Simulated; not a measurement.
# Bands of LaN along high-symmetry lines

LaN (space group P6₃mc, No. 186); a = 4.101 Å and c = 5.720 Å. The bands below were calculated with the r²SCAN functional (a plane-wave cutoff of 500 eV and 9 × 9 × 6 k-points). Dots are the computed points. Zero is the top of the valence band.

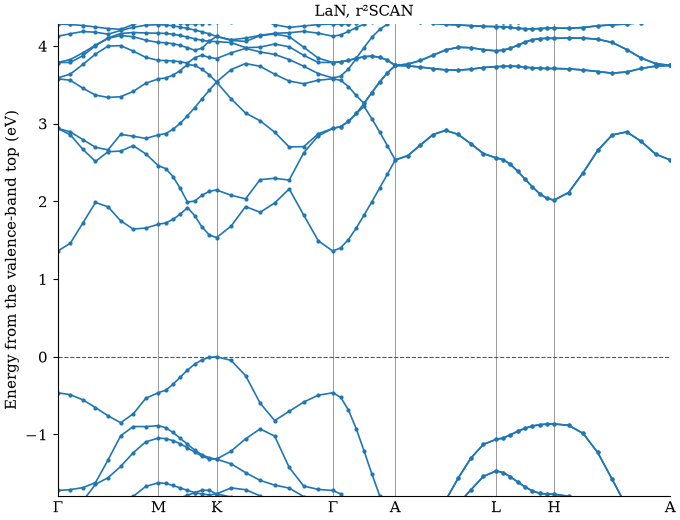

Along this path the valence-band top lies at K and the conduction-band bottom at Γ. The gap between them is 1.36 eV and indirect; the smallest vertical gap is 1.53 eV, at K. This is not the usual form of LaN, which has the space group Fm3̄m.

| point | highest filled (eV) | lowest empty (eV) | difference (eV) |
| --- | --- | --- | --- |
| Γ | −0.46 | 1.36 | 1.82 |
| M | −0.46 | 1.71 | 2.17 |
| K | 0.00 | 1.53 | 1.53 |
| A | −2.20 | 2.53 | 4.73 |
| L | −1.06 | 2.56 | 3.62 |
| H | −0.86 | 2.02 | 2.88 |

Some of these levels lie outside the frame of the plot.

Measured cost of the runs behind these results (r2SCAN, LaN, 4 atoms, k-mesh 9×9×6, cutoff 500 eV), all on 2 threads of Intel Xeon 6975P-C (Granite Rapids), shared host:

| run | dense mesh | wall time |
| --- | --- | --- |
| SCF | – | 6.1 s |
| SCF, dense-mesh levels and bands, from a saved state | 18×18×10 | 16 s |
